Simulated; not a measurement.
# Levels of theory for the phonons of ZrB (Fm-3m)

Wanted: the same phonon run on ZrB (Fm-3m) at several levels of theory.

Method: DFT PBEsol, scalar-relativistic, plane waves, PAW, in the first sound run; inputs show where later runs differ.

**1. Starting point**

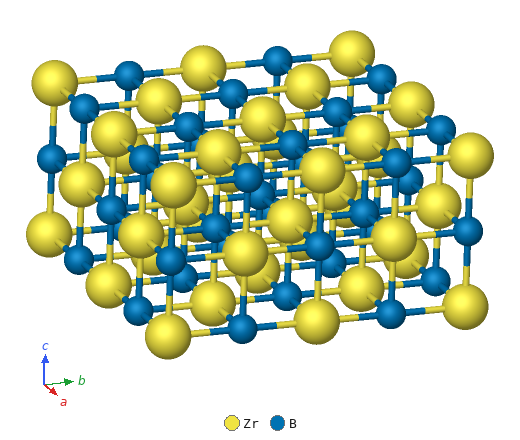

The cell as given, slightly off an axis (zirconium yellow, boron blue). 2×2×1 cells are drawn. This picture shows the conventional cell, with its axes. Some periodic images of atoms are drawn too.

**2. Coarse relaxation**

The start is far from rest, so a relaxation with loose tolerances brings it close first.

File input.yaml:

```yaml
crystal:
  lattice:
    - [0.0, 2.325, 2.325]
    - [2.325, 0.0, 2.325]
    - [2.325, 2.325, 0.0]
  atoms:
    - { symbol: Zr, position: [0.0, 0.0, 0.0] }
    - { symbol: B, position: [0.5, 0.5, 0.5] }
kpoints:
  mp_grid: { grid: [8, 8, 8] }
hamiltonian:
  xc: pbesol
scf:
  occupations: { method: gaussian, width: 0.1 }
output:
  forces: true
  stress: true
  eigenvalues: true
relax:
  adjacent_minimum: "off"
  f_tol: 0.05
  max_steps: 80
  cell: { stress_tol: 0.5 }
```

The run is started by

```bash
$ dft run input.yaml --threads 4 --pin off --max-ram 7168MiB --backend cpu --events-out ev --progress --plain --runs-dir out
```

Numbers of over 12 decimals in the logs are rounded to 6 here.

What it wrote:

```text
The last accepted step is kept in <dir> (removed where the run ends without a failure and the disk answers)
Engine: dft, x86_64-unknown-linux-gnu
Pseudopotentials: kind: paw
Pseudopotential: Zr, paw, valence charge 12, recommended cutoff 420 eV (normal), Zr.paw
Pseudopotential: B, paw, valence charge 3, recommended cutoff 420 eV (normal), B.paw
Functional definition: PBEsol
  exchange = pbesol_x
[...]
--- Relaxed structure (3 steps of the walk, 3 accepted, 1 SCFs on fresh bases) ---
  F+E_penalty+E_count = -4282.10364323 eV   max|allowed force component| = 5.391e-30 eV/Å   (the final SCF, on the basis selected at the relaxed cell)
  cell:  # Å, volume = 28.7800 Å³
    - [0, 2.432318, 2.432318]
    - [2.432318, 0, 2.432318]
    - [2.432318, 2.432318, 0]
  atoms:
    - { symbol: Zr, position: [0, 0, 0] }
    - { symbol: B, position: [0.500000, 0.500000, 0.500000] }
[key lines of the parts left out:]
SCF converged after 4 iterations
Free energy (F): -4282.103643 eV
Fermi energy:    12.430529 eV
P = ⅓ Tr σ = -0.1432 GPa (-1.432 kbar)
```

Wall time 0.63 s (4 threads of AMD EPYC 9R45, shared host); peak memory 0.37 GiB; 1.7 s of CPU time.

Relaxation path:

| step | energy less that of the first step (eV) | largest force component (eV/Å) | pressure (GPa) | volume (Å³) |
| --- | --- | --- | --- | --- |
| 1 | 0.0000 | 0.0000 | 29.58 | 25.14 |
| 2 | -0.2952 | 0.0000 | -1.51 | 28.99 |
| 3 | -0.2965 | 0.0000 | -0.26 | 28.78 |
| 4* | -0.2998 | 0.0000 | -0.14 | 28.78 |

Relaxation steps marked * repeat the geometry before them on a plane-wave basis chosen anew for their cell, so energy and pressure can jump there.

Forces are held to the 48 operations that the run works with; a distortion that breaks them can't arise in this run.

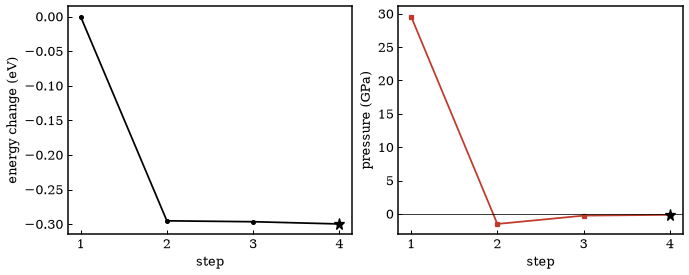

Energy and pressure along the relaxation. Stars mark steps on a basis chosen anew.

| conventional cell, symmetrised | before | after | change |
| --- | --- | --- | --- |
| a (Å) | 4.650 | 4.865 | +4.6 % |
| b (Å) | 4.650 | 4.865 | +4.6 % |
| c (Å) | 4.650 | 4.865 | +4.6 % |
| volume (Å³/atom) | 12.57 | 14.39 | +14.5 % |

The relaxed structure:

```xyz
2
Lattice="0.0000 2.4323 2.4323 2.4323 0.0000 2.4323 2.4323 2.4323 0.0000" Properties=species:S:1:pos:R:3 pbc="T T T"
Zr    0.0000    0.0000    0.0000
B     2.4323    2.4323    2.4323
```

This step gave:

| Item | Value |
| --- | --- |
| pressure | -0.1432 GPa |
| volume per atom | 14.39 Å³ |
| gap on the k-mesh | 0 eV |

In this step the volume went from 12.57 to 14.39 Å³/atom.

**3. Bringing the structure to rest**

The cell and atoms are relaxed, since residual forces and stress would shift the frequencies.

File input.yaml:

```yaml
crystal:
  lattice:
    - [0.0, 2.4323177142, 2.4323177142]
    - [2.4323177142, 0.0, 2.4323177142]
    - [2.4323177142, 2.4323177142, 0.0]
  atoms:
    - { symbol: Zr, position: [0.0, 0.0, 0.0] }
    - { symbol: B, position: [0.5, 0.5, 0.5] }
kpoints:
  mp_grid: { grid: [14, 14, 14] }
hamiltonian:
  xc: pbesol
scf:
  occupations: { method: gaussian, width: 0.1 }
output:
  forces: true
  stress: true
  eigenvalues: true
  write_density: true
  write_potential: true
  elf: true
  volumetric_format: npy
relax:
  adjacent_minimum: "off"
  f_tol: 0.005
  max_steps: 80
  cell: { stress_tol: 0.05 }
```

What it wrote:

```text
[...]
Crystal: 2 atoms, lattice volume = 28.780 Å³
Basis set: ecut = 420 eV, 537 PW (Γ), exchange–correlation on 48×48×48 points (8 copies of the dense FFT grid, shifted against one another)
Bands: 12, of which v1, the nominal top of the filled ones, is band 8 counted from 1 (7 counted from 0)
Symmetry: 48 space group operations
[...]
k-points: 104 of 2744
[...]
SCF iter   1: F=—  HF=-4282.111533 eV  |F-HF|=—  |Δ(HF+E_count)|=         —  Δρ=4.41e-3  dr2=6.52e-3  ethr=1.77e-3  ⟨swp⟩=4.9  Hψ=6239  notcnv=0
[...]
SCF iter   6: F=-4282.109041 eV  HF=-4282.109041 eV  |F-HF|=1.30e-9  |Δ(HF+E_count)|=   2.07e-8  Δρ=3.46e-6  dr2=2.02e-9  ethr=3.29e-10  ⟨swp⟩=5.6  Hψ=6664  notcnv=0
SCF 1 converged in 6 iterations: F = -4282.109041 eV  dr2 = 2.02e-9
[...]
relax step   1: F+E_penalty+E_count = -4282.10904126 eV  Δ(F+E_penalty+E_count) = +0.000e0 eV  max|allowed force component| = 1.611e-30 eV/Å  Δτ_max = 0.0000 Å  P = -0.254 GPa  Ω = 28.780 Å³  (6 SCF iters, dr2 threshold 1.00e-7 eV, accepted)
Crystal: 2 atoms, lattice volume = 28.692 Å³
[...]
SCF iter   6: F=-4282.109082 eV  HF=-4282.109082 eV  |F-HF|=0.00e0  |Δ(HF+E_count)|=  1.82e-12  Δρ=1.65e-8  dr2=1.10e-13  ethr=1.00e-12  ⟨swp⟩=3.6  Hψ=4569  notcnv=0
SCF 2 converged in 6 iterations: F = -4282.109082 eV  dr2 = 1.10e-13
relax step   2: F+E_penalty+E_count = -4282.10908150 eV  Δ(F+E_penalty+E_count) = -4.024e-5 eV  max|allowed force component| = 1.643e-30 eV/Å  Δτ_max = 0.0000 Å  P = +0.266 GPa  Ω = 28.692 Å³  energy of the carried Pulay correction = +4.300e-5 eV  (6 SCF iters, dr2 threshold 1.62e-7 eV, rejected (line search))
Crystal: 2 atoms, lattice volume = 28.737 Å³
[...]
SCF iter   8: F=-4282.109097 eV  HF=-4282.109097 eV  |F-HF|=1.82e-12  |Δ(HF+E_count)|=    0.00e0  Δρ=4.10e-10  dr2=2.80e-17  ethr=1.00e-12  ⟨swp⟩=2.2  Hψ=3736  notcnv=0
SCF 3 converged in 8 iterations: F = -4282.109097 eV  dr2 = 2.80e-17
relax step   3: F+E_penalty+E_count = -4282.10909665 eV  Δ(F+E_penalty+E_count) = -5.540e-5 eV  max|allowed force component| = 1.052e-30 eV/Å  Δτ_max = 0.0000 Å  P = -0.001 GPa  Ω = 28.737 Å³  energy of the carried Pulay correction = +2.105e-5 eV  (8 SCF iters, accepted)
[...]
SCF iter   1: F=—  HF=-4282.109072 eV  |F-HF|=—  |Δ(HF+E_count)|=         —  Δρ=2.48e-6  dr2=4.70e-10  ethr=4.98e-8  ⟨swp⟩=3.0  Hψ=9804  notcnv=0
eigensolver tolerance schedule: the retry pair's looser diagonalisation over-reported the residual by 15891.13 of it (diagonalisation noise at 0.34 of the residual, at the tolerance the schedule requests for it); recorded, not acted on — ethr = c·dr2/N_el stays at c = 1.0e-1
[...]
SCF iter   2: F=—  HF=-4282.109073 eV  |F-HF|=—  |Δ(HF+E_count)|=   7.54e-7  Δρ=1.44e-6  dr2=1.41e-10  ethr=3.14e-12  ⟨swp⟩=3.3  Hψ=2662  notcnv=0
[...]
SCF iter   8: F=-4282.109073 eV  HF=-4282.109073 eV  |F-HF|=0.00e0  |Δ(HF+E_count)|=    0.00e0  Δρ=4.66e-10  dr2=7.21e-17  ethr=1.00e-12  ⟨swp⟩=2.0  Hψ=3518  notcnv=0
SCF 4 converged in 8 iterations: F = -4282.109073 eV  dr2 = 7.21e-17
relax step   4: F+E_penalty+E_count = -4282.10907277 eV  Δ(F+E_penalty+E_count) = +2.389e-5 eV  max|allowed force component| = 1.742e-30 eV/Å  Δτ_max = 0.0000 Å  P = -0.001 GPa  Ω = 28.737 Å³  stress off target by 1.47e-3 GPa  SCF on the basis re-selected at this cell (its energy is not comparable with the rows above)  (8 SCF iters)
basis re-selected at this cell: Δ(F+E_penalty+E_count) = +2.389e-5 eV, ΔP = -0.001 GPa vs the last step (what re-selecting the basis moved, of the pressure what is left beyond the Pulay correction that the steps carried, after the strain that the cell walked since its last selection, with what the two solves' SCF thresholds leave and, on support functions, any second-order correction that the steps lacked; it is no m [...]
SCF converged after 8 iterations
Free energy (F): -4282.109073 eV
[...]
Internal energy: -4282.102701 eV  (E = F + TS)
E sigma→0 (E₀):  -4282.105887 eV
Entropy (-TS):   -0.006372 eV (-3.186 meV/atom)
Fermi energy:    12.423102 eV
[...]
--- Stress (GPa, compression-positive) ---
       -0.001468      -0.000000      -0.000000
       -0.000000      -0.001468      -0.000000
        0.000000      -0.000000      -0.001468
  P = ⅓ Tr σ = -0.0015 GPa (-0.015 kbar)
--- Band table (eV; the first three rows and the last of 104) ---
  k-point 0: bands = [... 4 lower, 4.3425, 14.1667, 14.1667, 14.1667, 15.6469, 15.6469, 15.9434, 15.9434]
  k-point 1: bands = [... 4 lower, 4.4609, 13.7842, 14.0942, 14.0942, 14.8695, 14.8695, 16.1158, 17.0282]
  k-point 2: bands = [... 4 lower, 4.8044, 12.9664, 13.4585, 13.4585, 14.8477, 14.8477, 16.3909, 18.3755]
  k-point 103: bands = [... 4 lower, 7.0415, 11.3376, 11.3956, 11.6424, 16.5124, 17.4069, 18.3350, 19.3837]
--- Relaxed structure (3 steps of the walk, 2 accepted, 1 SCFs on fresh bases) ---
[...]
cell:  # Å, volume = 28.7369 Å³
    - [0, 2.431103, 2.431103]
    - [2.431103, 0, 2.431103]
    - [2.431103, 2.431103, 0]
  atoms:
    - { symbol: Zr, position: [0, 0, 0] }
    - { symbol: B, position: [0.5, 0.5, 0.5] }
```

Wall time 1.3 s (4 threads); peak memory 0.43 GiB; 4.1 s of CPU time.

Little changed from the start: no atom moved by 0.005 Å and no cell edge by 0.1 %.

Numbers from this step:

* pressure: -0.001468 GPa
* volume per atom: 14.37 Å³

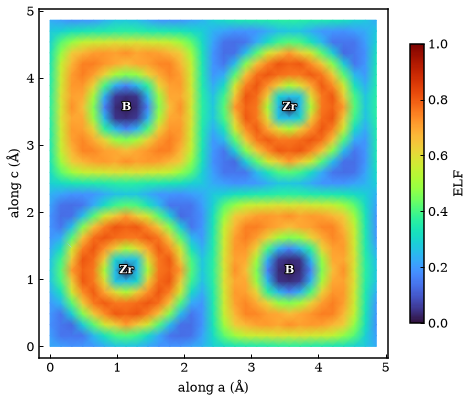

ELF in the ac plane of the conventional cell at fractional y = 0.000, with atoms of Zr and B within 0.2 Å of it. It is the smooth field of the valence electrons, not physical close to the nuclei. The map starts off the cell's origin, so that atoms lie inside it.

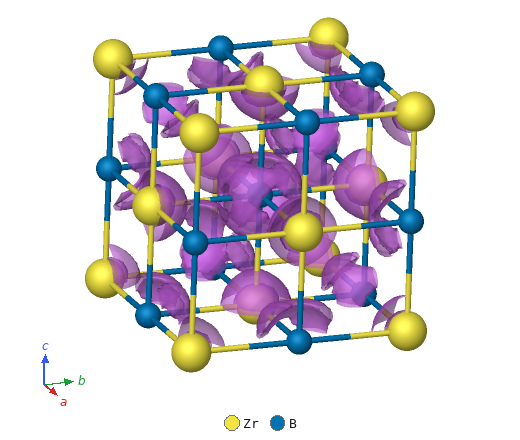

Surface of ELF = 0.73.

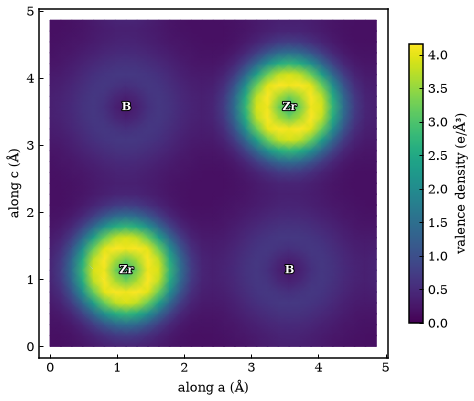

Valence density in the ac plane of the conventional cell at fractional y = 0.000, with atoms of Zr and B within 0.2 Å of it. It is the smooth field of the valence electrons, not physical close to the nuclei. The map starts off the cell's origin, so that atoms lie inside it.

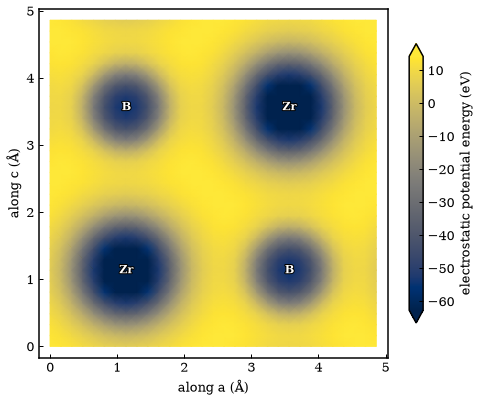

Electrostatic potential energy in the ac plane of the conventional cell at fractional y = 0.000, with atoms of Zr and B within 0.2 Å of it. With pseudopotentials it is smooth inside the atoms' cores, unlike the true potential. The map starts off the cell's origin, so that atoms lie inside it.

In this step the volume went from 14.39 to 14.37 Å³/atom.

**4. Tight relaxation**

Phonons need a cell at rest on their own settings, so the relaxation is repeated with tight tolerances on forces and stress, using the mesh and the filling of the phonon run that follows.

File input.yaml:

```yaml
crystal:
  lattice:
    - [0.0, 2.4311025593, 2.4311025593]
    - [2.4311025593, 0.0, 2.4311025593]
    - [2.4311025593, 2.4311025593, 0.0]
  atoms:
    - { symbol: Zr, position: [0.0, 0.0, 0.0] }
    - { symbol: B, position: [0.5, 0.5, 0.5] }
kpoints:
  mp_grid: { grid: [16, 16, 16] }
hamiltonian:
  xc: pbesol
scf:
  occupations: { method: methfessel_paxton, width: 0.15 }
output:
  forces: true
  stress: true
  eigenvalues: true
relax:
  adjacent_minimum: "off"
  f_tol: 0.001
  max_steps: 60
  cell: { stress_tol: 0.01 }
```

What it wrote:

```text
[...]
Crystal: 2 atoms, lattice volume = 28.737 Å³
Basis set: ecut = 420 eV, 537 PW (Γ), exchange–correlation on 48×48×48 points (8 copies of the dense FFT grid, shifted against one another)
Bands: 12, of which v1, the nominal top of the filled ones, is band 8 counted from 1 (7 counted from 0)
Symmetry: 48 space group operations
[...]
k-points: 145 of 4096
[...]
k-point 144: bands = [... 4 lower, 7.0908, 11.3538, 11.3538, 11.5196, 16.9800, 16.9800, 18.3345, 19.4584]
--- Relaxed structure (1 steps of the walk, 1 accepted, 1 SCFs on fresh bases) ---
[...]
cell:  # Å, volume = 28.7369 Å³
    - [0.0, 2.4311025593, 2.4311025593]
    - [2.4311025593, 0.0, 2.4311025593]
    - [2.4311025593, 2.4311025593, 0.0]
  atoms:
    - { symbol: Zr, position: [0.0, 0.0, 0.0] }
    - { symbol: B, position: [0.5, 0.5, 0.5] }
[key lines of the parts left out:]
SCF converged after 4 iterations
Free energy (F): -4282.107574 eV
Fermi energy:    12.419206 eV
P = ⅓ Tr σ = -0.0011 GPa (-0.011 kbar)
```

The job ended after 0.85 s (4 threads; peak memory 0.45 GiB; 2.7 s of CPU time).

Little changed from the start: no atom moved by 0.005 Å and no cell edge by 0.1 %.

This step gave:

| Quantity | Value |
| --- | --- |
| pressure | -0.001140 GPa |

The forces vanish by symmetry and the pressure is -0.001 GPa, within the tolerances set. The cell now holds 14.37 Å³/atom.

**5. Phonons at this level, cutoff 420 eV, task phonons by linear response**

Phonons at the base level, against which the other rungs are read.

input.yaml, the sections that differ from step 4:

```yaml
output:
  eigenvalues: true
phonons:
  method: dfpt
  qmesh: [2, 2, 2]
  temperatures: { t_max: 1000, t_step: 50 }
  qpath:
    path:
      - [[0.0, 0.0, 0.0], [0.5, 0.0, 0.5], [0.625, 0.25, 0.625]]
      - [[0.375, 0.375, 0.75], [0.0, 0.0, 0.0], [0.5, 0.5, 0.5], [0.5, 0.25, 0.75], [0.5, 0.0, 0.5]]
    npoints: 10
# crystal, kpoints, hamiltonian, scf: as in step 4
# relax: removed
```

What it wrote:

```text
[...]
Crystal: 2 atoms, lattice volume = 28.737 Å³
Basis set: ecut = 420 eV, 537 PW (Γ), exchange–correlation on 48×48×48 points (8 copies of the dense FFT grid, shifted against one another)
Bands: 12, of which v1, the nominal top of the filled ones, is band 8 counted from 1 (7 counted from 0)
Symmetry: 48 space group operations
k-points: 145 of 4096
[...]
SCF iter   1: F=—  HF=-4282.110264 eV  |F-HF|=—  |Δ(HF+E_count)|=         —  Δρ=4.55e-3  dr2=7.02e-3  ethr=1.77e-3  ⟨swp⟩=4.9  Hψ=8640  notcnv=0
[...]
SCF iter   8: F=-4282.107574 eV  HF=-4282.107574 eV  |F-HF|=9.09e-13  |Δ(HF+E_count)|=  2.18e-11  S|Δr|=    0.00e0  Δρ=8.99e-8  dr2=2.00e-12  ethr=1.00e-12  ⟨swp⟩=5.8  Hψ=6547  notcnv=0
SCF 1 converged in 8 iterations: F = -4282.107574 eV  dr2 = 2.00e-12
[...]
phonons: the bands overlap, so this run is a metal and interpolates without the dipole-dipole term. If the crystal is really an insulator or semiconductor, its LO-TO splitting is missing
NSCF: frozen V_eff on 145 k-points
[...]
DFPT response loops at q = (0, 0, 0) (fractional): preconditioner auto → Kerker (q_TF=auto, 2.448 Å⁻¹) (partly filled bands, converged f_vac=0.000); β = 1.00, the filter's whole step (`scf.mixing.beta` (0.50) is not read by the response loops under this deck's `scf.mixing.preconditioner`; to damp them name `kerker` or `kerker_dos`, under which they read `scf.mixing.beta`, and type it under 1.00, their step now; both keys bind the ground state too); Broyden in place of MSR1
[...]
SCF converged after 8 iterations
[...]
Free energy (F): -4282.107574 eV
[...]
Internal energy: -4282.107441 eV  (E = F + TS)
E sigma→0 (E₀):  -4282.107541 eV
Entropy (-TS):   -0.000133 eV (-0.067 meV/atom)
Fermi energy:    12.419206 eV
[...]
--- Band table (eV; the first three rows and the last of 145) ---
  k-point 0: bands = [... 4 lower, 4.3409, 14.1662, 14.1662, 14.1662, 15.6456, 15.6456, 15.9402, 15.9402]
  k-point 1: bands = [... 4 lower, 4.4318, 13.8649, 14.1237, 14.1237, 14.9426, 14.9426, 16.0793, 16.8657]
  k-point 2: bands = [... 4 lower, 4.6974, 13.1885, 13.6536, 13.6536, 14.7829, 14.7829, 16.3220, 18.0270]
  k-point 144: bands = [... 4 lower, 7.0908, 11.3538, 11.3538, 11.5196, 16.9800, 16.9800, 18.3345, 19.4584]
--- Phonons (Γ-DFPT): 2 representative perturbations + reference (Σ response iterations 6) ---
  ASR residual: 6.990e-5 → 0.000e0 eV/Å²; symmetrization residual: 2.664e-7 eV/Å²
  ASR residual per site (eV/Å²): 6.99e-5 1.53e-6
  Γ frequencies (cm⁻¹): 0.00 0.00 0.00 440.75 440.75 440.75
--- Phonons (arbitrary-q DFPT): 3 irreducible q on the 2×2×2 mesh ---
  q = [0.0000, 0.0000, 0.0000] (star 1, of the zone-centre solve; hermiticity 7.72e-8, symmetrization 4.55e-14): -0.00 -0.00 0.00 440.75 440.75 440.75
  q = [0.0000, 0.0000, -0.5000] (star 4, 2 solved perturbations on 1098 of 4096 k-point pairs; hermiticity 1.17e-8, symmetrization 4.98e-9): 197.88 199.70 199.70 424.43 424.43 464.96
  q = [0.0000, -0.5000, -0.5000] (star 3, 4 solved perturbations in 1940 linear systems a pass and spin channel, the states on 621 of 4096 k-point pairs; hermiticity 3.91e-8, symmetrization 2.59e-8): 156.44 156.44 217.39 441.47 441.47 537.06
  sum rule: each row above includes the acoustic sum rule's correction from the zone centre's row sums; it moved no ω² by more than (0.46 cm⁻¹)²
  mesh force constants: q→R imaginary residual 2.60e-17; ASR residual 6.990e-5 → 0.000e0 eV/Å²; symmetrization residual 1.243e-14 eV/Å²
  interpolated dispersion: 62 rows × 6 modes
  density of states and harmonic sums: on the 22×22×22 q-mesh, interpolated from the force constants of a 2×2×2 supercell (no non-analytic term)
  largest difference from the sums on the solved wave vectors: F 6.64e-2 eV, S 9.87e-5 and C_V 3.23e-5 eV/K
  zero-point energy: 0.116670 eV/cell   skipped modes (ω ≤ 0): 3   left out of the sums: 4.70e-5 of the cell's modes: C_V's classical limit lies that fraction below 3 k_B per atom; for a crystal, a wire or a layer, F and S can be off by more, and a phonons.interpolated_qmesh denser along its periods is the remedy for the sampling
```

Elapsed: 15 s, on 4 threads; peak memory 1.2 GiB.

This step gave:

```yaml
sum_rule_residual_before_enforcement: 6.99e-5 eV/Å²
lowest_frequency_on_the_path: 0 cm⁻¹
point_group: m-3m
highest_frequency_on_the_path_or_at_a_solved_wavevector: 537.1 cm⁻¹
mean_frequency: 313.7 cm⁻¹
debye_temperature_second_moment: 639 K
logarithmic_mean_frequency: 277.8 cm⁻¹
highest_optical_mode_at_the_zone_centre_no_lo_to_term: 440.8 cm⁻¹
lowest_optical_zone_centre_mode: 440.8 cm⁻¹
lowest_mode_on_the_q_mesh_acoustic_modes_at_gamma_apart: 156.4 cm⁻¹
zero_point_energy_per_atom: 58.33 meV
heat_capacity_at_300_k: 20.29 J/(mol atoms K)
vibrational_entropy_at_300_k: 20.35 J/(mol atoms K)
edges_of_the_widest_gap_between_branches_on_path_and_mesh: 217.4, 419.6 cm⁻¹
```

Patterns of degenerate modes are one choice out of their space. The modes at Γ (shares of kinetic energy by element, %):

| mode | frequency (cm⁻¹) | symmetry | Zr % | B % |
| --- | --- | --- | --- | --- |
| 1 | 0.0 | acoustic | 89 | 11 |
| 2 | 0.0 | acoustic | 89 | 11 |
| 3 | 0.0 | acoustic | 89 | 11 |
| 4 | 440.8 | T1u | 11 | 89 |
| 5 | 440.8 | T1u | 11 | 89 |
| 6 | 440.8 | T1u | 11 | 89 |

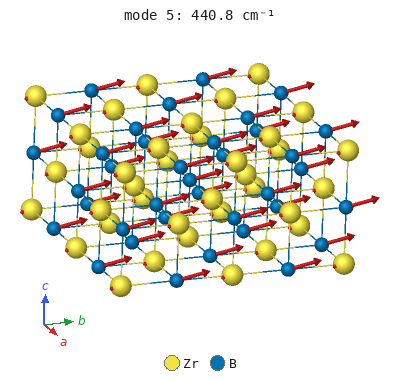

Displacement patterns of mode 5 at Γ; arrows are exaggerated. 2×2×1 conventional cells are drawn. Some periodic images of atoms are drawn too.

Interpolated from a 2×2×2 q mesh, rough between the solved points. The phonon branches at the labelled points (cm⁻¹):

| point | branch 1 | branch 2 | branch 3 | branch 4 | branch 5 | branch 6 |
| --- | --- | --- | --- | --- | --- | --- |
| Γ | 0 | 0 | 0 | 441 | 441 | 441 |
| X | 156 | 156 | 217 | 442 | 442 | 537 |
| U | 184 | 185 | 203 | 436 | 449 | 509 |
| jump to K | 184 | 185 | 203 | 436 | 449 | 509 |
| Γ | 0 | 0 | 0 | 441 | 441 | 441 |
| L | 198 | 200 | 200 | 424 | 424 | 465 |
| W | 191 | 191 | 200 | 420 | 487 | 487 |
| X | 156 | 156 | 217 | 442 | 442 | 537 |

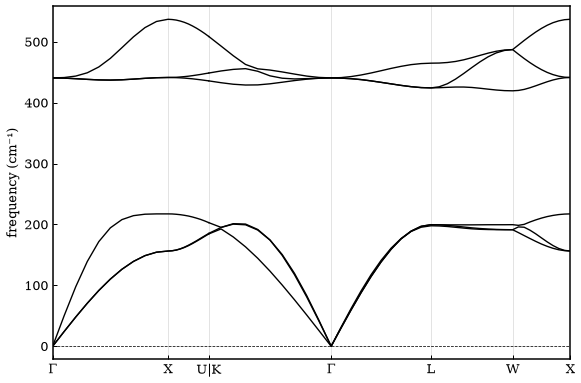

Phonon branches along the path.

Acoustic zeros apart, the lowest mode solved is real, 156 cm⁻¹.

(Continued in part 2 of 3.)

[Logs are printed without paths, hosts, clocks, repeated set-up lines and the standing remarks that a program may print on its own settings, such as how far it seeks lower states.]

[Hosts, paths, dates, database ids (printed as entryN), source tags and the programs' standing remarks are cut or masked in the printed files.]
